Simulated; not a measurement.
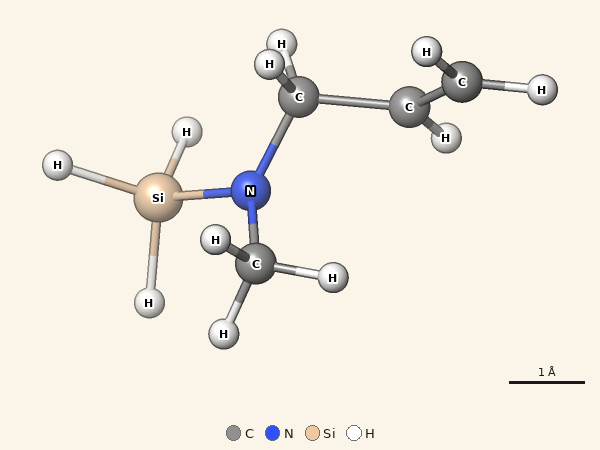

*The starting structure (ball-and-stick view, seen at a tilt).*

Molecular dynamics of C₄H₁₁NSi (part 1 of 3)

System: C₄H₁₁NSi.
Method: RKS BLYP-d3bjatm/def2-SVP.

The geometry comes from this level: PBE0-D4/def2-TZVP.

### Input file
```yaml
crystal:
  periodic: [false, false, false]
  atoms:
    - {symbol: C, position_ang: [-0.635660, -0.716522, -2.609939]}
    - {symbol: C, position_ang: [-0.447102, 0.204219, -1.676612]}
    - {symbol: C, position_ang: [0.620215, 0.144456, -0.628550]}
    - {symbol: N, position_ang: [0.076557, 0.211676, 0.713728]}
    - {symbol: C, position_ang: [-0.697797, -0.946030, 1.101246]}
    - {symbol: Si, position_ang: [0.798119, 1.212887, 1.909372]}
    - {symbol: H, position_ang: [-0.005362, -1.599335, -2.665501]}
    - {symbol: H, position_ang: [-1.416621, -0.621921, -3.355588]}
    - {symbol: H, position_ang: [-1.097731, 1.075257, -1.630259]}
    - {symbol: H, position_ang: [1.297802, 0.994931, -0.768646]}
    - {symbol: H, position_ang: [1.221547, -0.766930, -0.774378]}
    - {symbol: H, position_ang: [-0.090218, -1.862542, 1.145925]}
    - {symbol: H, position_ang: [-1.142279, -0.788717, 2.086386]}
    - {symbol: H, position_ang: [-1.512443, -1.123770, 0.392165]}
    - {symbol: H, position_ang: [2.014365, 0.640608, 2.568204]}
    - {symbol: H, position_ang: [1.203574, 2.484088, 1.253971]}
    - {symbol: H, position_ang: [-0.205962, 1.457346, 2.978378]}
basis:
  gaussian: {orbitals: def2-SVP}
hamiltonian: {xc: {name: BLYP}, dispersion: d3bjatm}
md: {timestep: 1 fs, n_steps: 30, ensemble: nve, temperature: 300, initial_velocities: maxwell_boltzmann, seed: 313}
```

Command:
```bash
dft run in.yaml --threads 4 --pin off --events-out ev --progress --plain --max-ram 11315MiB
```

### What the program printed
```
Functional definition: BLYP
  name "BLYP"
  cite "Becke, Phys. Rev. A 38, 3098 (1988) doi:10.1103/PhysRevA.38.3098"
  cite "Lee, Yang & Parr, Phys. Rev. B 37, 785 (1988) doi:10.1103/PhysRevB.37.785"
  parameter beta = 0.0042
  parameter a = 0.04918
  parameter b = 0.132
  parameter c = 0.2533
  parameter d = 0.349
  exchange = b88_x(beta = beta)
  correlation = lyp_c(a = a, b = b, c = c, d = d)
1638 factors; their error is unknown
mean field evaluation 1: about -13669.5189 eV, gradient 7.4e1 eV
mean field evaluation 2: about -13631.6096 eV, gradient 1.4e2 eV
mean field evaluation 4: about -13683.7445 eV, gradient 1.3e1 eV
mean field evaluation 8: about -13684.1510 eV, gradient 3.0e-1 eV
mean field evaluation 16: about -13684.0437 eV, gradient 3.6e-3 eV
mean field -13684.04374248 eV, -502.8793321582 hartree, gradient 1.7e-5 eV, S^2 0.000000; 0 other end points of the search recorded, 0 dependent functions left out
the calculation of the forces begins
reference -13684.04413257 eV, -502.8793464936 hartree; 28, 28 occupied and 115, 115 virtual orbitals, 1638 factors
md step     0: t =     0.00 fs  T =   300.0 K  F+E_penalty+E_count = -13684.88237753 eV  E_kin = 0.581670 eV  conserved = -13684.30070753 eV  (31 SCF iters)
these checks for a lower state are left out or cut short: starts, cluster_reference, orbital_swaps, neighbouring_geometries, increment
1638 factors; their error is unknown
mean field -13683.98685133 eV, -502.8772414469 hartree, gradient 1.4e-5 eV, S^2 0.000000; 0 other end points of the search recorded, 0 dependent functions left out
the calculation of the forces begins
reference -13683.98724126 eV, -502.8772557767 hartree; 28, 28 occupied and 115, 115 virtual orbitals, 1638 factors
md step     1: t =     1.00 fs  T =   273.3 K  F+E_penalty+E_count = -13684.82506066 eV  E_kin = 0.529806 eV  conserved = -13684.29525437 eV  (32 SCF iters, 3 dispersion substeps)
[... from here on the SCF iterations and repeated set-up lines of each step are left out, up to the last step ...]
md step     2: t =     2.00 fs  T =   218.9 K  F+E_penalty+E_count = -13684.71177441 eV  E_kin = 0.424334 eV  conserved = -13684.28744049 eV  (33 SCF iters, 3 dispersion substeps)
md step     3: t =     3.00 fs  T =   187.9 K  F+E_penalty+E_count = -13684.65256139 eV  E_kin = 0.364279 eV  conserved = -13684.28828253 eV  (33 SCF iters, 3 dispersion substeps)
md step     4: t =     4.00 fs  T =   180.3 K  F+E_penalty+E_count = -13684.64151109 eV  E_kin = 0.349487 eV  conserved = -13684.29202410 eV  (33 SCF iters, 3 dispersion substeps)
md step     5: t =     5.00 fs  T =   170.2 K  F+E_penalty+E_count = -13684.62258450 eV  E_kin = 0.330004 eV  conserved = -13684.29258026 eV  (33 SCF iters, 3 dispersion substeps)
md step     6: t =     6.00 fs  T =   148.4 K  F+E_penalty+E_count = -13684.57956197 eV  E_kin = 0.287755 eV  conserved = -13684.29180676 eV  (32 SCF iters, 3 dispersion substeps)
md step     7: t =     7.00 fs  T =   120.2 K  F+E_penalty+E_count = -13684.52338222 eV  E_kin = 0.233116 eV  conserved = -13684.29026621 eV  (33 SCF iters, 3 dispersion substeps)
md step     8: t =     8.00 fs  T =   101.6 K  F+E_penalty+E_count = -13684.48372192 eV  E_kin = 0.197056 eV  conserved = -13684.28666586 eV  (33 SCF iters, 3 dispersion substeps)
md step     9: t =     9.00 fs  T =   118.7 K  F+E_penalty+E_count = -13684.51568346 eV  E_kin = 0.230177 eV  conserved = -13684.28550628 eV  (33 SCF iters, 3 dispersion substeps)
md step    10: t =    10.00 fs  T =   174.8 K  F+E_penalty+E_count = -13684.63104228 eV  E_kin = 0.338827 eV  conserved = -13684.29221489 eV  (33 SCF iters, 3 dispersion substeps)
md step    11: t =    11.00 fs  T =   225.0 K  F+E_penalty+E_count = -13684.73455051 eV  E_kin = 0.436216 eV  conserved = -13684.29833481 eV  (33 SCF iters, 3 dispersion substeps)
md step    12: t =    12.00 fs  T =   231.4 K  F+E_penalty+E_count = -13684.74285899 eV  E_kin = 0.448595 eV  conserved = -13684.29426358 eV  (33 SCF iters, 3 dispersion substeps)
md step    13: t =    13.00 fs  T =   217.7 K  F+E_penalty+E_count = -13684.71049729 eV  E_kin = 0.422091 eV  conserved = -13684.28840632 eV  (33 SCF iters, 3 dispersion substeps)
md step    14: t =    14.00 fs  T =   220.2 K  F+E_penalty+E_count = -13684.71759163 eV  E_kin = 0.426893 eV  conserved = -13684.29069880 eV  (33 SCF iters, 3 dispersion substeps)
md step    15: t =    15.00 fs  T =   228.3 K  F+E_penalty+E_count = -13684.73691916 eV  E_kin = 0.442567 eV  conserved = -13684.29435250 eV  (32 SCF iters, 3 dispersion substeps)
md step    16: t =    16.00 fs  T =   216.6 K  F+E_penalty+E_count = -13684.71396363 eV  E_kin = 0.419998 eV  conserved = -13684.29396562 eV  (32 SCF iters, 3 dispersion substeps)
md step    17: t =    17.00 fs  T =   183.9 K  F+E_penalty+E_count = -13684.64840511 eV  E_kin = 0.356467 eV  conserved = -13684.29193812 eV  (32 SCF iters, 3 dispersion substeps)
md step    18: t =    18.00 fs  T =   145.1 K  F+E_penalty+E_count = -13684.57098670 eV  E_kin = 0.281272 eV  conserved = -13684.28971480 eV  (33 SCF iters, 3 dispersion substeps)
md step    19: t =    19.00 fs  T =   120.9 K  F+E_penalty+E_count = -13684.52132667 eV  E_kin = 0.234499 eV  conserved = -13684.28682785 eV  (33 SCF iters, 3 dispersion substeps)
md step    20: t =    20.00 fs  T =   132.5 K  F+E_penalty+E_count = -13684.54396528 eV  E_kin = 0.256936 eV  conserved = -13684.28702906 eV  (33 SCF iters, 3 dispersion substeps)
md step    21: t =    21.00 fs  T =   174.2 K  F+E_penalty+E_count = -13684.63155881 eV  E_kin = 0.337718 eV  conserved = -13684.29384102 eV  (32 SCF iters, 3 dispersion substeps)
md step    22: t =    22.00 fs  T =   201.7 K  F+E_penalty+E_count = -13684.68896608 eV  E_kin = 0.391027 eV  conserved = -13684.29793892 eV  (32 SCF iters, 3 dispersion substeps)
md step    23: t =    23.00 fs  T =   190.8 K  F+E_penalty+E_count = -13684.66228867 eV  E_kin = 0.370017 eV  conserved = -13684.29227213 eV  (32 SCF iters, 3 dispersion substeps)
md step    24: t =    24.00 fs  T =   174.5 K  F+E_penalty+E_count = -13684.62638038 eV  E_kin = 0.338256 eV  conserved = -13684.28812405 eV  (33 SCF iters, 3 dispersion substeps)
md step    25: t =    25.00 fs  T =   179.5 K  F+E_penalty+E_count = -13684.63905458 eV  E_kin = 0.347958 eV  conserved = -13684.29109648 eV  (33 SCF iters, 3 dispersion substeps)
md step    26: t =    26.00 fs  T =   189.6 K  F+E_penalty+E_count = -13684.66092708 eV  E_kin = 0.367523 eV  conserved = -13684.29340428 eV  (33 SCF iters, 3 dispersion substeps)
md step    27: t =    27.00 fs  T =   185.8 K  F+E_penalty+E_count = -13684.65282935 eV  E_kin = 0.360196 eV  conserved = -13684.29263318 eV  (33 SCF iters, 3 dispersion substeps)
md step    28: t =    28.00 fs  T =   169.4 K  F+E_penalty+E_count = -13684.61981447 eV  E_kin = 0.328430 eV  conserved = -13684.29138426 eV  (33 SCF iters, 3 dispersion substeps)
md step    29: t =    29.00 fs  T =   149.3 K  F+E_penalty+E_count = -13684.58006248 eV  E_kin = 0.289412 eV  conserved = -13684.29065037 eV  (32 SCF iters, 3 dispersion substeps)
these checks for a lower state are left out or cut short: starts, cluster_reference, orbital_swaps, neighbouring_geometries, increment
1638 factors; their error is unknown
mean field -13683.73361148 eV, -502.8679350540 hartree, gradient 1.9e-5 eV, S^2 0.000000; 0 other end points of the search recorded, 0 dependent functions left out
the calculation of the forces begins
reference -13683.73400734 eV, -502.8679496018 hartree; 28, 28 occupied and 115, 115 virtual orbitals, 1638 factors
1638 factors; their error is unknown
mean field evaluation 256: about -13683.8433 eV, gradient 3.9e-1 eV
mean field -13683.73361148 eV, -502.8679350540 hartree, gradient 3.2e-5 eV, S^2 0.000000; 1 other end points of the search recorded, 0 dependent functions left out
the calculation of the forces begins
reference -13683.73400734 eV, -502.8679496018 hartree; 28, 28 occupied and 115, 115 virtual orbitals, 1638 factors
md step    30: t =    30.00 fs  T =   134.0 K  F+E_penalty+E_count = -13684.54912296 eV  E_kin = 0.259809 eV  conserved = -13684.28931409 eV  (34 SCF iters, 3 dispersion substeps)
```

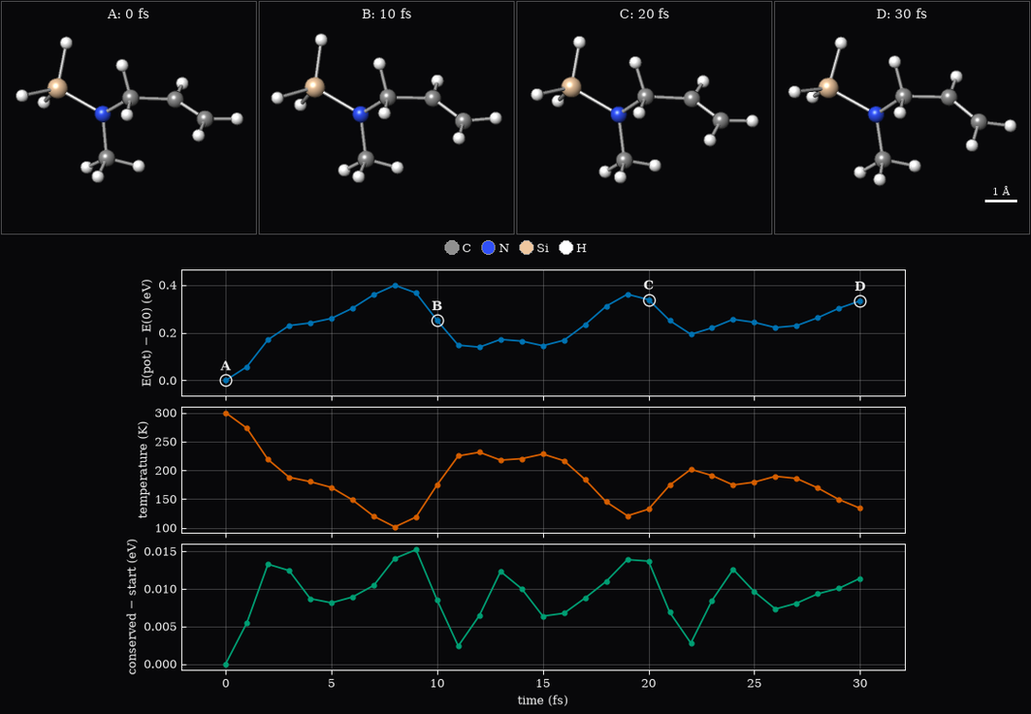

*Frames of the molecular dynamics (ball-and-stick, seen at a tilt) above the curves, on which the letters mark them.*

The trajectory kept here has 31 frames over 30 fs. The temperature starts at 300 K, ranges from 102 to 300 K and averages 173 K over the second half. The potential energy ends 0.333 eV above its first value. The conserved quantity stays within 0.015 eV. After an unweighted best fit of the last frame on the first, the root-mean-square displacement is 0.17 Å, and H12 has moved furthest (0.30 Å).

```
Total energy: -13684.54951883 eV, -502.8979190962 hartree
Atom 0 at    -0.683632    -0.802186    -2.601001 Å, force     1.063756    -0.309236     1.793740 eV/Å
Atom 1 at    -0.398528     0.243934    -1.731950 Å, force    -0.602799    -1.392476    -1.195510 eV/Å
Atom 2 at     0.632806     0.198395    -0.634121 Å, force     1.138481     0.399229    -0.161933 eV/Å
Atom 3 at     0.032686     0.219980     0.731758 Å, force     0.390330    -0.328004    -0.135525 eV/Å
Atom 4 at    -0.739703    -1.005118     1.018084 Å, force     1.362103    -0.649157    -0.904971 eV/Å
Atom 5 at     0.828814     1.239090     1.971118 Å, force     0.015164    -0.100688    -1.095482 eV/Å
Atom 6 at    -0.170786    -1.855450    -2.562470 Å, force    -0.452624     1.825362     0.206028 eV/Å
Atom 7 at    -1.528675    -0.808874    -3.282167 Å, force    -0.328277     0.439933    -0.494946 eV/Å
Atom 8 at    -0.949804     1.209994    -1.762137 Å, force    -0.134045    -0.399288    -0.213564 eV/Å
Atom 9 at     1.310552     1.124273    -0.767048 Å, force    -0.622675    -0.976790     0.316003 eV/Å
Atom 10 at     1.285961    -0.718802    -0.808471 Å, force    -0.278125     0.482513     0.311697 eV/Å
Atom 11 at    -0.180318    -2.006157     0.890271 Å, force     0.061769     0.942318    -0.059272 eV/Å
Atom 12 at    -1.038749    -1.027207     2.042363 Å, force    -0.759450     0.202671     1.271586 eV/Å
Atom 13 at    -1.583376    -1.108939     0.328339 Å, force    -0.562662     0.148106    -0.083625 eV/Å
Atom 14 at     2.143292     0.720201     2.509548 Å, force    -0.144922    -0.100438     0.150768 eV/Å
Atom 15 at     1.164810     2.489356     1.215348 Å, force     0.069612     0.059136     0.039424 eV/Å
Atom 16 at    -0.089717     1.634033     3.066380 Å, force    -0.215635    -0.243191     0.255582 eV/Å
Dipole moment:    -0.063037    -0.132185    -0.006182 e Å
```

### Trajectory as extended XYZ (Å, eV, eV/Å), 31 frames, from step=0 to step=30
```
17
Properties=species:S:1:pos:R:3:forces:R:3 step=0 time_fs=0.0 energy=-13684.88238 temperature=300.0
C    -0.6357   -0.7165   -2.6099   -0.1375  -0.4290  -0.4753
C    -0.4471    0.2042   -1.6766    0.1453   0.3993   0.3472
C     0.6202    0.1445   -0.6286   -0.0177   0.0545  -0.0918
N     0.0766    0.2117    0.7137   -0.2237  -0.0107  -0.1339
C    -0.6978   -0.9460    1.1012   -0.0522   0.0461   0.0331
Si    0.7981    1.2129    1.9094    0.2564   0.4131   0.4597
H    -0.0054   -1.5993   -2.6655    0.3240  -0.4734  -0.0419
H    -1.4166   -0.6219   -3.3556   -0.4212   0.0267  -0.4132
H    -1.0977    1.0753   -1.6303   -0.3188   0.4535   0.0557
H     1.2978    0.9949   -0.7686    0.3347   0.3797  -0.0733
H     1.2215   -0.7669   -0.7744    0.3270  -0.4342  -0.0860
H    -0.0902   -1.8625    1.1459    0.2723  -0.5056   0.0239
H    -1.1423   -0.7887    2.0864   -0.2381   0.0304   0.4821
H    -1.5124   -1.1238    0.3922   -0.4052  -0.1427  -0.3362
H     2.0144    0.6406    2.5682    0.2370  -0.0856   0.1470
H     1.2036    2.4841    1.2540    0.0714   0.2214  -0.0877
H    -0.2060    1.4573    2.9784   -0.1537   0.0567   0.1905
17
Properties=species:S:1:pos:R:3:forces:R:3 step=1 time_fs=1.0 energy=-13684.82506 temperature=273.3
C    -0.6361   -0.7282   -2.6089   -1.2168   1.2931  -0.4127
C    -0.4432    0.2108   -1.6738   -0.0465  -0.2117  -0.1941
C     0.6190    0.1477   -0.6253   -0.3439  -0.3550  -0.1058
N     0.0753    0.2119    0.7151   -0.2764  -0.0642  -0.1231
C    -0.6998   -0.9471    1.0948   -0.8229   0.0094   0.6057
Si    0.8005    1.2156    1.9082   -0.0228   0.1303   0.6807
H    -0.0326   -1.5892   -2.6884    1.0918  -1.4496   0.0161
H    -1.4164   -0.6265   -3.3809   -0.0427   0.0449   0.0740
H    -1.0820    1.0912   -1.6097   -0.3573   0.3551  -0.0761
H     1.2800    0.9869   -0.7675    0.7545   0.8930  -0.1227
H     1.2193   -0.7569   -0.7824    0.4201  -0.5660  -0.0400
H    -0.0988   -1.8650    1.1391    0.3946  -0.5507  -0.0120
H    -1.1340   -0.8057    2.1241    0.0443  -0.0428  -0.5410
H    -1.5235   -1.1449    0.3674    0.0359   0.0925   0.1892
H     1.9987    0.6392    2.5771    0.3833  -0.1416   0.1747
H     1.2081    2.4756    1.2706    0.1368   0.4726  -0.2389
H    -0.2039    1.4415    2.9862   -0.1316   0.0907   0.1259
17
Properties=species:S:1:pos:R:3:forces:R:3 step=2 time_fs=2.0 energy=-13684.71177 temperature=218.9
C    -0.6374   -0.7389   -2.6082   -1.8313   2.4135  -0.3661
C    -0.4394    0.2171   -1.6712   -0.3096  -0.6338  -0.6574
C     0.6175    0.1507   -0.6221   -0.3430  -0.6389  -0.1717
N     0.0739    0.2121    0.7165   -0.3197  -0.1188  -0.1157
C    -0.7024   -0.9482    1.0889   -1.2458  -0.2361   0.9933
Si    0.8028    1.2183    1.9073   -0.2444  -0.1073   0.9077
H    -0.0493   -1.5930   -2.7111    1.4516  -1.8753   0.0766
H    -1.4165   -0.6307   -3.4055    0.2661   0.0530   0.5008
H    -1.0697    1.1105   -1.5900   -0.2950   0.1199  -0.2111
H     1.2694    0.9875   -0.7675    0.9357   1.1037  -0.1263
H     1.2212   -0.7524   -0.7908    0.3954  -0.5150   0.0293
H    -0.1036   -1.8728    1.1322    0.3850  -0.4133  -0.0507
H    -1.1253   -0.8231    2.1566    0.2023  -0.0563  -1.2869
H    -1.5342   -1.1651    0.3445    0.3923   0.3053   0.6183
H     1.9867    0.6363    2.5877    0.4675  -0.1698   0.1700
H     1.2140    2.4716    1.2849    0.1801   0.6493  -0.3479
H    -0.2032    1.4265    2.9953   -0.0873   0.1199   0.0379
17
Properties=species:S:1:pos:R:3:forces:R:3 step=3 time_fs=3.0 energy=-13684.65256 temperature=187.9
C    -0.6403   -0.7476   -2.6078   -1.6639   2.5035  -0.3543
C    -0.4358    0.2230   -1.6691   -0.5798  -0.8887  -1.0073
C     0.6158    0.1532   -0.6191    0.0437  -0.6458  -0.3113
N     0.0723    0.2121    0.7177   -0.3461  -0.1615  -0.1150
C    -0.7061   -0.9494    1.0838   -1.2770  -0.6095   1.1914
Si    0.8051    1.2210    1.9067   -0.3683  -0.2608   1.1047
H    -0.0522   -1.6147   -2.7331    1.1673  -1.3845   0.2231
H    -1.4142   -0.6344   -3.4253    0.4249   0.0618   0.7703
H    -1.0603    1.1309   -1.5722   -0.1814  -0.1793  -0.3409
H     1.2677    0.9986   -0.7687    0.7887   0.8871  -0.0639
H     1.2268   -0.7527   -0.7990    0.2692  -0.3101   0.1176
H    -0.1048   -1.8845    1.1248    0.2740  -0.1414  -0.0902
H    -1.1147   -0.8411    2.1768    0.2297  -0.0215  -1.6797
H    -1.5412   -1.1824    0.3276    0.5890   0.4654   0.8788
H     1.9792    0.6319    2.5999    0.4777  -0.1615   0.1255
H     1.2215    2.4738    1.2959    0.1842   0.7006  -0.3901
H    -0.2033    1.4126    3.0047   -0.0319   0.1462  -0.0586
```

The run behind this (17 atoms in its input) needed 66 s (wall time) on 4 threads of Arm Neoverse V1. The host was shared, and the program was a development build.
